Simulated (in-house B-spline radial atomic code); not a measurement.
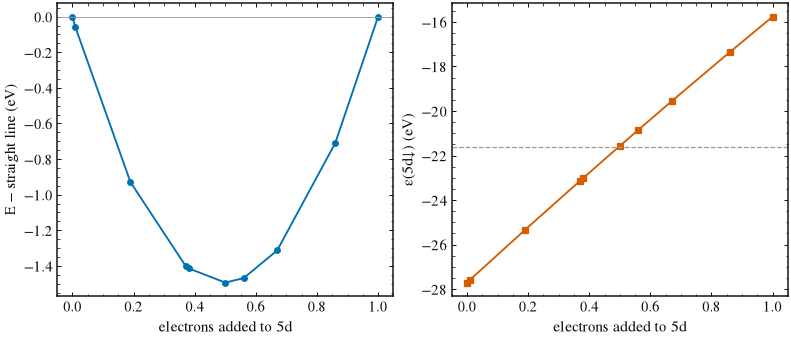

Computed with an in-house B-spline radial code: non-relativistic TPSS, spin-polarised, spherical fractional occupations, point nucleus, basis-set limit. The occupation of the 5d shell is varied from Au²⁺ ([Xe] 4f14 5d9 (high spin)) to Au⁺ ([Xe] 4f14 5d10), with spherical fractional occupations. The plot shows the total energy less the straight line between the end points, and the eigenvalue of 5d↓ (the dashed line is minus the energy to take the whole electron out).

> Is the energy convex or concave in the occupation, and by how much?

The curve is convex (below the straight line), with the largest deviation among the points computed, −1.49 eV, at 0.5. The end points differ by 21.6 eV, the energy to take the electron out. The eigenvalue, which is the slope of the energy (Janak's theorem), moves from −27.7 eV at 0 to −15.8 eV at 1; for a straight line it would stay constant, and a parabola would sag by an eighth of this change, scaled to a whole electron, 1.49 eV. Convexity is the mark of the delocalisation error, which puts fractional charges too low; for p, d and f shells the spherical spreading of the fraction adds to it.

Time and hardware: 10 timed runs behind this took 0.43 to 0.66 s of wall time each (median 0.46 s), on one thread (processor not recorded).
